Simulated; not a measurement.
# AlNH+ (triplet): one geometry, many settings

Aim: run AlNH+ (triplet) at one geometry under a spread of methods and options, and see what each costs and gives.

Program: an electronic-structure code, Gaussian basis. Level of theory: the settings change from run to run. These are calculated values, not measurements.

32 further runs of the same task are left out: 8 for a known fault of the program, 7 that didn't finish, 17 set aside as unsound or not needed.

### Step 1. What is computed

The geometry is a PBE0/def2-TZVP stationary point (not a proven minimum) of the parent state, kept for this charge and spin.

3 atoms, charge 1, spin multiplicity 3.

Atoms are counted from 1 here; the program's logs count them from 0.

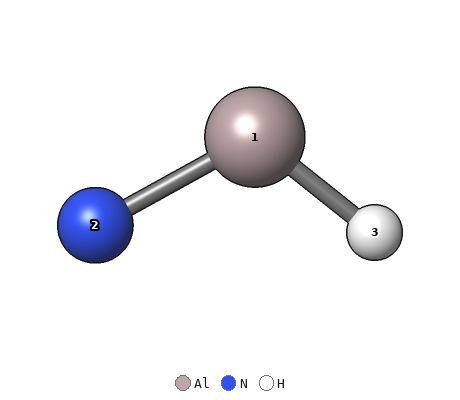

The geometry (aluminium light grey, nitrogen blue, hydrogen white); atoms are numbered from 1 in the order of the file.

As a file:

```xyz
3
charge 1, multiplicity 3
Al    0.00000   -0.10466    0.61743
N     0.00000    0.10752   -1.28974
H     0.00000    1.30757    1.39491
```

### Step 2. CASSCF(2,10)/cc-pVDZ

in.yaml reads:

```yaml
crystal:
  periodic: [false, false, false]
  atoms:
    - {symbol: Al, position_ang: [0.000000, -0.104664, 0.617425]}
    - {symbol: N, position_ang: [0.000000, 0.107524, -1.289743]}
    - {symbol: H, position_ang: [0.000000, 1.307572, 1.394905]}
basis:
  gaussian: {orbitals: cc-pVDZ}
total_charge: 1
magnetization: {spin_polarized: false, initial_magnetization: 2}
correlation: {active_space: {window: {electrons: 2, orbitals: 10}}}
accuracy: high
scf: {lower_state_search: light}
```

The run is started by

```sh
> dft run in.yaml --threads 1 --pin off --events-out ev --progress --plain --max-ram 2393MiB
```

Standard output:

```text
Functional definition: HF
  name "HF"
  cite "Fock, Z. Phys. 61, 126 (1930) doi:10.1007/BF01340294"
  parent pbe
  exchange = exact_x
  correlation = 0
749 factors; integrals over basis functions are off by at most 3.2e-9 eV
mean field evaluation 1: about -8059.7398 eV, gradient 4.2e1 eV
mean field evaluation 2: about -8059.7433 eV, gradient 4.2e1 eV
mean field evaluation 4: about -8067.9465 eV, gradient 1.3e1 eV
mean field evaluation 8: about -8069.5150 eV, gradient 1.7e0 eV
mean field evaluation 16: about -8069.5633 eV, gradient 8.8e-9 eV
mean field evaluation 32: about -8068.2033 eV, gradient 2.6e0 eV
mean field evaluation 64: about -8065.5800 eV, gradient 8.8e0 eV
mean field -8069.56329298 eV, -296.5509812705 hartree, gradient 2.8e-8 eV, S^2 2.000000; 7 other end points of the search recorded, 0 dependent functions left out
reference -8069.56329298 eV, -296.5509812705 hartree; 11, 9 occupied and 26, 28 virtual orbitals, 749 factors
state -8069.80444825 eV, -296.5598435632 hartree
Total energy: -8069.80444825 eV, -296.5598435632 hartree
```

Run time: 9.5 s. Hardware: 1 thread of Arm Neoverse V1, shared host.

From the report: 100 determinants; active occupations 1.00, 1.00, 0.00, 0.00, 0.00, 0.00, 0.00, 0.00, 0.00, 0.00.

### Step 3. MRCISD+Q(6,5)/cc-pVDZ

in.yaml: that of step 2 with these lines changed.

```diff
@@ -10,4 +10,2 @@
 magnetization: {spin_polarized: false, initial_magnetization: 2}
-correlation: {active_space: {window: {electrons: 2, orbitals: 10}}}
-accuracy: high
-scf: {lower_state_search: light}
+correlation: {method: fic_mrcisd_q, electrons: valence, active_space: {window: {electrons: 6, orbitals: 5}, states: [{multiplicity: 3, weights: [1, 0.5]}]}}
```

The command is unchanged.

Standard output:

```text
Functional definition: HF
  name "HF"
  cite "Fock, Z. Phys. 61, 126 (1930) doi:10.1007/BF01340294"
  parent pbe
  exchange = exact_x
  correlation = 0
671 factors; integrals over basis functions are off by at most 2.0e-7 eV
mean field evaluation 1: about -8059.7420 eV, gradient 4.2e1 eV
mean field evaluation 2: about -8059.7443 eV, gradient 4.2e1 eV
mean field evaluation 4: about -8067.9466 eV, gradient 1.3e1 eV
mean field evaluation 8: about -8069.5137 eV, gradient 1.7e0 eV
mean field evaluation 16: about -8069.5633 eV, gradient 2.1e-6 eV
mean field evaluation 32: about -8069.5633 eV, gradient 1.3e-2 eV
mean field evaluation 64: about -8063.5101 eV, gradient 7.8e0 eV
mean field -8069.56329295 eV, -296.5509812693 hartree, gradient 2.1e-6 eV, S^2 2.000000; 7 other end points of the search recorded, 0 dependent functions left out
reference -8069.56329295 eV, -296.5509812693 hartree; 11, 9 occupied and 26, 28 virtual orbitals, 671 factors
state -8070.47740523 eV, -296.5845742760 hartree
state -8068.06501105 eV, -296.4959204252 hartree
contracted CI cycle   1: correlation 0.00000000 eV, 0.0000000000 hartree, residual 1.70e1 eV
contracted CI cycle   2: correlation -3.81229469 eV, -0.1400992458 hartree, residual 3.00e0 eV
contracted CI cycle   3: correlation -3.95951334 eV, -0.1455094313 hartree, residual 8.54e-1 eV
contracted CI cycle   4: correlation -3.97417631 eV, -0.1460482855 hartree, residual 3.79e-1 eV
contracted CI cycle   5: correlation -3.97711372 eV, -0.1461562336 hartree, residual 1.69e-1 eV
contracted CI cycle   6: correlation -3.97775748 eV, -0.1461798911 hartree, residual 6.24e-2 eV
contracted CI cycle   7: correlation -3.97783899 eV, -0.1461828866 hartree, residual 2.69e-2 eV
contracted CI cycle   8: correlation -3.97785240 eV, -0.1461833794 hartree, residual 9.37e-3 eV
contracted CI cycle   9: correlation -3.97785422 eV, -0.1461834464 hartree, residual 3.25e-3 eV
contracted CI cycle  10: correlation -3.97785442 eV, -0.1461834537 hartree, residual 1.22e-3 eV
state -8070.47740523 eV, -296.5845742760 hartree; corrected -8074.76046516 eV, -296.7419738256 hartree
contracted CI cycle   1: correlation 0.00000000 eV, 0.0000000000 hartree, residual 1.77e1 eV
contracted CI cycle   2: correlation -4.13790132 eV, -0.1520650688 hartree, residual 3.67e0 eV
contracted CI cycle   3: correlation -4.38366356 eV, -0.1610966646 hartree, residual 1.03e0 eV
contracted CI cycle   4: correlation -4.41069298 eV, -0.1620899774 hartree, residual 5.03e-1 eV
contracted CI cycle   5: correlation -4.41523709 eV, -0.1622569702 hartree, residual 2.46e-1 eV
contracted CI cycle   6: correlation -4.41653477 eV, -0.1623046591 hartree, residual 8.65e-2 eV
contracted CI cycle   7: correlation -4.41669525 eV, -0.1623105568 hartree, residual 3.16e-2 eV
contracted CI cycle   8: correlation -4.41671519 eV, -0.1623112894 hartree, residual 1.19e-2 eV
contracted CI cycle   9: correlation -4.41671844 eV, -0.1623114090 hartree, residual 4.70e-3 eV
contracted CI cycle  10: correlation -4.41671897 eV, -0.1623114285 hartree, residual 2.04e-3 eV
contracted CI cycle  11: correlation -4.41671907 eV, -0.1623114319 hartree, residual 9.19e-4 eV
state -8068.06501105 eV, -296.4959204252 hartree; corrected -8072.94973566 eV, -296.6754307437 hartree
state -8070.08530692 eV, -296.5701649289 hartree
state -8068.43861101 eV, -296.5096499703 hartree
contracted CI cycle   1: correlation 0.00000000 eV, 0.0000000000 hartree, residual 1.77e1 eV
contracted CI cycle   2: correlation -4.00028225 eV, -0.1470076611 hartree, residual 2.65e0 eV
contracted CI cycle   3: correlation -4.14562634 eV, -0.1523489578 hartree, residual 9.32e-1 eV
contracted CI cycle   4: correlation -4.16302974 eV, -0.1529885212 hartree, residual 4.16e-1 eV
contracted CI cycle   5: correlation -4.16585323 eV, -0.1530922826 hartree, residual 1.83e-1 eV
contracted CI cycle   6: correlation -4.16641326 eV, -0.1531128632 hartree, residual 7.02e-2 eV
contracted CI cycle   7: correlation -4.16650255 eV, -0.1531161446 hartree, residual 2.31e-2 eV
contracted CI cycle   8: correlation -4.16651229 eV, -0.1531165023 hartree, residual 8.09e-3 eV
contracted CI cycle   9: correlation -4.16651351 eV, -0.1531165475 hartree, residual 3.24e-3 eV
contracted CI cycle  10: correlation -4.16651370 eV, -0.1531165545 hartree, residual 1.24e-3 eV
state -8070.08530692 eV, -296.5701649289 hartree; corrected -8074.57157705 eV, -296.7350323154 hartree
contracted CI cycle   1: correlation 0.00000000 eV, 0.0000000000 hartree, residual 1.77e1 eV
contracted CI cycle   2: correlation -4.03940940 eV, -0.1484455574 hartree, residual 2.88e0 eV
contracted CI cycle   3: correlation -4.22901427 eV, -0.1554134078 hartree, residual 1.14e0 eV
contracted CI cycle   4: correlation -4.26263823 eV, -0.1566490657 hartree, residual 5.58e-1 eV
contracted CI cycle   5: correlation -4.27010128 eV, -0.1569233277 hartree, residual 2.34e-1 eV
contracted CI cycle   6: correlation -4.27123477 eV, -0.1569649827 hartree, residual 8.64e-2 eV
contracted CI cycle   7: correlation -4.27137695 eV, -0.1569702075 hartree, residual 3.31e-2 eV
contracted CI cycle   8: correlation -4.27139722 eV, -0.1569709524 hartree, residual 1.17e-2 eV
contracted CI cycle   9: correlation -4.27139993 eV, -0.1569710521 hartree, residual 4.43e-3 eV
contracted CI cycle  10: correlation -4.27140029 eV, -0.1569710652 hartree, residual 1.67e-3 eV
contracted CI cycle  11: correlation -4.27140034 eV, -0.1569710671 hartree, residual 5.88e-4 eV
state -8068.43861101 eV, -296.5096499703 hartree; corrected -8073.16349202 eV, -296.6832861450 hartree
state -8070.47740523 eV, -296.5845742760 hartree; corrected -8074.76046516 eV, -296.7419738256 hartree
state -8068.06501105 eV, -296.4959204252 hartree; corrected -8072.94973566 eV, -296.6754307437 hartree
Total energy: -8074.15688866 eV, -296.7197927983 hartree
```

Wall time 2.5 s (1 thread of Arm Neoverse V1, shared host).

From the report: 48 determinants; active occupations (of the averaged states) 1.99, 1.58, 1.31, 1.00, 0.12.

### Step 4. CCSDT(Q) on UHF/cc-pVDZ

in.yaml reads:

```yaml
crystal:
  periodic: [false, false, false]
  atoms:
    - {symbol: Al, position_ang: [0.000000, -0.104664, 0.617425]}
    - {symbol: N, position_ang: [0.000000, 0.107524, -1.289743]}
    - {symbol: H, position_ang: [0.000000, 1.307572, 1.394905]}
basis:
  gaussian: {orbitals: cc-pVDZ}
total_charge: 1
magnetization: {spin_polarized: true, initial_magnetization: 2}
correlation: {method: ccsdt_q, electrons: valence}
scf: {lower_state_search: light}
```

The command is unchanged.

Standard output:

```text
Functional definition: HF
  name "HF"
  cite "Fock, Z. Phys. 61, 126 (1930) doi:10.1007/BF01340294"
  parent pbe
  exchange = exact_x
  correlation = 0
671 factors; integrals over basis functions are off by at most 2.0e-7 eV
mean field evaluation 1: about -8061.6393 eV, gradient 3.2e1 eV
mean field evaluation 2: about -8061.6420 eV, gradient 3.2e1 eV
mean field evaluation 4: about -8069.3113 eV, gradient 4.0e0 eV
mean field evaluation 8: about -8069.9512 eV, gradient 1.1e0 eV
mean field evaluation 16: about -8070.1561 eV, gradient 3.3e-3 eV
mean field evaluation 32: about -8061.6665 eV, gradient 3.2e1 eV
mean field evaluation 64: about -8064.6406 eV, gradient 2.2e1 eV
mean field evaluation 96: about -8070.1274 eV, gradient 8.7e-1 eV
mean field evaluation 128: about -8066.2115 eV, gradient 2.9e0 eV
mean field evaluation 160: about -8067.6381 eV, gradient 1.2e-1 eV
mean field evaluation 192: about -8068.1283 eV, gradient 4.9e-1 eV
mean field evaluation 224: about -8066.2546 eV, gradient 3.6e0 eV
mean field evaluation 256: about -8068.3037 eV, gradient 1.6e0 eV
mean field evaluation 288: about -8067.7737 eV, gradient 1.4e0 eV
mean field evaluation 320: about -8067.7658 eV, gradient 2.3e0 eV
mean field evaluation 352: about -8068.1563 eV, gradient 6.2e-2 eV
mean field evaluation 384: about -8067.8775 eV, gradient 3.8e-1 eV
mean field evaluation 416: about -8067.8546 eV, gradient 2.0e-1 eV
mean field evaluation 448: about -8067.9982 eV, gradient 5.1e-1 eV
mean field -8070.15612846 eV, -296.5727675726 hartree, gradient 6.0e-6 eV, S^2 2.656785; 11 other end points of the search recorded, 0 dependent functions left out
determinant -8070.15612846 eV, -296.5727675726 hartree, with singles and doubles -8074.52966997 eV, -296.7334922587 hartree
determinant -8068.22392304 eV, -296.5017603331 hartree, with singles and doubles -8072.90293376 eV, -296.6737108054 hartree
determinant -8068.15735088 eV, -296.4993138512 hartree, with singles and doubles -8072.95805406 eV, -296.6757364392 hartree
determinant -8067.63880641 eV, -296.4802576935 hartree, with singles and doubles -8071.74706750 eV, -296.6312335040 hartree
6 core orbitals not correlated: weight in the atoms' cores, before any rotation towards them, 1.000 or more for the frozen orbitals, at most 0.000 for the correlated occupied ones
reference -8070.15612846 eV, -296.5727675726 hartree; 5, 3 occupied and 26, 28 virtual orbitals, 671 factors
second order -3.22862314 eV of doubles, -0.00000000 eV of singles
cycle   1  -3.79446436 eV  change   -5.7e-1 eV  update   8.3e-2
cycle   2  -4.19998613 eV  change   -4.1e-1 eV  update   5.3e-2
cycle   3  -4.33599417 eV  change   -1.4e-1 eV  update   4.3e-2
cycle   4  -4.46855774 eV  change   -1.3e-1 eV  update   3.3e-2
cycle   5  -4.50867957 eV  change   -4.0e-2 eV  update   2.1e-2
cycle   6  -4.55761149 eV  change   -4.9e-2 eV  update   1.4e-2
cycle   7  -4.58413177 eV  change   -2.7e-2 eV  update   9.4e-3
cycle   8  -4.58935062 eV  change   -5.2e-3 eV  update   6.8e-3
cycle   9  -4.60862063 eV  change   -1.9e-2 eV  update   5.0e-3
cycle  10  -4.60947966 eV  change   -8.6e-4 eV  update   3.6e-3
cycle  11  -4.61276149 eV  change   -3.3e-3 eV  update   2.8e-3
cycle  12  -4.62030806 eV  change   -7.5e-3 eV  update   2.0e-3
cycle  13  -4.61923757 eV  change    1.1e-3 eV  update   1.4e-3
cycle  14  -4.61940190 eV  change   -1.6e-4 eV  update   1.1e-3
cycle  15  -4.62008068 eV  change   -6.8e-4 eV  update   6.9e-4
cycle  16  -4.62003516 eV  change    4.6e-5 eV  update   4.9e-4
cycle  17  -4.62068796 eV  change   -6.5e-4 eV  update   3.1e-4
cycle  18  -4.62082631 eV  change   -1.4e-4 eV  update   1.8e-4
cycle  19  -4.62092615 eV  change   -1.0e-4 eV  update   1.1e-4
cycle  20  -4.62113471 eV  change   -2.1e-4 eV  update   5.4e-5
cycle  21  -4.62121977 eV  change   -8.5e-5 eV  update   2.7e-5
cycle  22  -4.62126613 eV  change   -4.6e-5 eV  update   1.6e-5
cycle  23  -4.62127243 eV  change   -6.3e-6 eV  update   1.0e-5
cycle  24  -4.62126170 eV  change    1.1e-5 eV  update   6.9e-6
cycle  25  -4.62125584 eV  change    5.9e-6 eV  update   4.7e-6
cycle  26  -4.62125495 eV  change    8.9e-7 eV  update   3.3e-6
cycle  27  -4.62125295 eV  change    2.0e-6 eV  update   2.4e-6
cycle  28  -4.62125219 eV  change    7.6e-7 eV  update   1.8e-6
cycle  29  -4.62125064 eV  change    1.5e-6 eV  update   1.2e-6
cycle  30  -4.62124881 eV  change    1.8e-6 eV  update   7.7e-7
cycle  31  -4.62124844 eV  change    3.7e-7 eV  update   4.8e-7
cycle  32  -4.62124805 eV  change    3.9e-7 eV  update   3.2e-7
perturbative correction -0.01644543 eV, -0.0006043583 hartree
Total energy: -8074.79382194 eV, -296.7431996643 hartree
```

It took 14 s on 1 thread of Arm Neoverse V1, shared host.

From the report: ⟨S²⟩ of the determinant 2.657 (pure triplet: 2.00); correlation -4.6377 eV; T1 0.114; largest double amplitude 0.11. The determinant is far from a pure spin state, so its energy mixes those of several spin states (harmless only where they are near-degenerate, as at dissociation).

### Step 5. CCSDT(Q) on ROHF/cc-pVDZ

in.yaml: that of step 4 with these lines changed.

```diff
@@ -9,4 +9,5 @@
 total_charge: 1
-magnetization: {spin_polarized: true, initial_magnetization: 2}
+magnetization: {spin_polarized: false, initial_magnetization: 2}
 correlation: {method: ccsdt_q, electrons: valence}
-scf: {lower_state_search: light}
+scf: {omitted_lower_state_checks: [cluster_reference]}
+output: {forces: true}
```

Launched as before.

Standard output:

```text
Functional definition: HF
  name "HF"
  cite "Fock, Z. Phys. 61, 126 (1930) doi:10.1007/BF01340294"
  parent pbe
  exchange = exact_x
  correlation = 0
these checks for a lower state are left out or cut short: cluster_reference
671 factors; integrals over basis functions are off by at most 2.0e-7 eV
mean field evaluation 1: about -8059.7420 eV, gradient 4.2e1 eV
mean field evaluation 2: about -8059.7443 eV, gradient 4.2e1 eV
mean field evaluation 4: about -8067.9466 eV, gradient 1.3e1 eV
mean field evaluation 8: about -8069.5137 eV, gradient 1.7e0 eV
mean field evaluation 16: about -8069.5633 eV, gradient 2.1e-6 eV
mean field evaluation 32: about -8069.5633 eV, gradient 1.3e-2 eV
mean field evaluation 64: about -8063.5101 eV, gradient 7.8e0 eV
mean field -8069.56329295 eV, -296.5509812693 hartree, gradient 2.1e-6 eV, S^2 2.000000; 7 other end points of the search recorded, 0 dependent functions left out
6 core orbitals not correlated: weight in the atoms' cores, before any rotation towards them, 1.000 or more for the frozen orbitals, at most 0.000 for the correlated occupied ones
reference -8069.56329295 eV, -296.5509812693 hartree; 5, 3 occupied and 26, 28 virtual orbitals, 671 factors
second order -4.00126057 eV of doubles, -0.10008850 eV of singles
cycle   1  -4.63126244 eV  change   -5.3e-1 eV  update   9.4e-2
cycle   2  -4.89235797 eV  change   -2.6e-1 eV  update   5.3e-2
cycle   3  -5.14067195 eV  change   -2.5e-1 eV  update   4.3e-2
cycle   4  -5.15831603 eV  change   -1.8e-2 eV  update   2.2e-2
cycle   5  -5.16694565 eV  change   -8.6e-3 eV  update   1.7e-2
cycle   6  -5.19165433 eV  change   -2.5e-2 eV  update   1.0e-2
cycle   7  -5.19636977 eV  change   -4.7e-3 eV  update   7.4e-3
cycle   8  -5.19668895 eV  change   -3.2e-4 eV  update   5.4e-3
cycle   9  -5.20481039 eV  change   -8.1e-3 eV  update   4.1e-3
cycle  10  -5.20617305 eV  change   -1.4e-3 eV  update   2.9e-3
cycle  11  -5.20838900 eV  change   -2.2e-3 eV  update   2.0e-3
cycle  12  -5.20968700 eV  change   -1.3e-3 eV  update   1.4e-3
cycle  13  -5.21012530 eV  change   -4.4e-4 eV  update   8.6e-4
cycle  14  -5.21071352 eV  change   -5.9e-4 eV  update   6.6e-4
cycle  15  -5.21165777 eV  change   -9.4e-4 eV  update   5.2e-4
cycle  16  -5.21209410 eV  change   -4.4e-4 eV  update   3.4e-4
cycle  17  -5.21205016 eV  change    4.4e-5 eV  update   2.3e-4
cycle  18  -5.21194238 eV  change    1.1e-4 eV  update   1.6e-4
cycle  19  -5.21185617 eV  change    8.6e-5 eV  update   1.0e-4
cycle  20  -5.21189394 eV  change   -3.8e-5 eV  update   7.3e-5
cycle  21  -5.21197770 eV  change   -8.4e-5 eV  update   5.2e-5
cycle  22  -5.21203855 eV  change   -6.1e-5 eV  update   3.4e-5
cycle  23  -5.21208202 eV  change   -4.3e-5 eV  update   2.4e-5
cycle  24  -5.21209792 eV  change   -1.6e-5 eV  update   1.6e-5
cycle  25  -5.21210135 eV  change   -3.4e-6 eV  update   1.1e-5
cycle  26  -5.21210670 eV  change   -5.4e-6 eV  update   8.2e-6
cycle  27  -5.21211137 eV  change   -4.7e-6 eV  update   5.7e-6
cycle  28  -5.21211416 eV  change   -2.8e-6 eV  update   4.2e-6
cycle  29  -5.21211654 eV  change   -2.4e-6 eV  update   3.1e-6
cycle  30  -5.21211776 eV  change   -1.2e-6 eV  update   2.3e-6
cycle  31  -5.21211856 eV  change   -8.1e-7 eV  update   1.5e-6
cycle  32  -5.21211922 eV  change   -6.6e-7 eV  update   1.1e-6
cycle  33  -5.21211947 eV  change   -2.5e-7 eV  update   7.1e-7
cycle  34  -5.21211958 eV  change   -1.0e-7 eV  update   4.8e-7
cycle  35  -5.21211988 eV  change   -3.0e-7 eV  update   3.2e-7
perturbative correction -0.01519243 eV, -0.0005583117 hartree
the calculation of the forces begins
Total energy: -8074.79060526 eV, -296.7430814536 hartree
Atom 0 at     0.000000    -0.104664     0.617425 Å, force    -0.000000     1.059987     0.287661 eV/Å
Atom 1 at     0.000000     0.107524    -1.289743 Å, force     0.000000    -0.433714    -0.622056 eV/Å
Atom 2 at     0.000000     1.307572     1.394905 Å, force     0.000000    -0.626272     0.334395 eV/Å
Dipole moment:     0.000000    -0.393749     0.673056 e Å
Checks for a lower state left out: cluster_reference
```

Wall time 70 s (1 thread of Arm Neoverse V1, shared host); peak memory 0.64 GiB.

From the report: correlation -5.2273 eV; T1 0.064; largest double amplitude 0.11.

### Step 6. The runs in one table

Where basis and cores are those of an earlier RCCSDT(Q)/cc-pVDZ run (-8074.7906 eV), and the state is the same kind, the miss against it is given.

```csv
level,correlated,functions,energy (eV),from RCCSDT(Q) (meV),time
"CASSCF(2,10)/cc-pVDZ",,37,-8069.8044,4986.2,9.5 s
"MRCISD+Q(6,5)/cc-pVDZ (mean of several states)",valence,37,-8074.1569,,2.5 s
CCSDT(Q) on UHF/cc-pVDZ,valence,37,-8074.7938,-3.2,14 s
CCSDT(Q) on ROHF/cc-pVDZ,valence,37,-8074.7906,0.0,70 s
```

### Step 7. Results

```
quantity                                                  value
    runs                                                      4
quickest  MRCISD+Q(6,5)/cc-pVDZ (mean of several states), 2.5 s
 slowest                         CCSDT(Q) on ROHF/cc-pVDZ, 70 s
```

Total energies in different bases, with other cores or another treatment of relativity can't be set against each other. CCSDT(Q) on ROHF/cc-pVDZ took 28 times as long as MRCISD+Q(6,5)/cc-pVDZ (mean of several states); the jobs differ in more than the method. Among the correlated runs with a miss given, it spans -3 to +0 meV. Hartree-Fock, CASSCF and CASCI lack dynamic correlation by design.
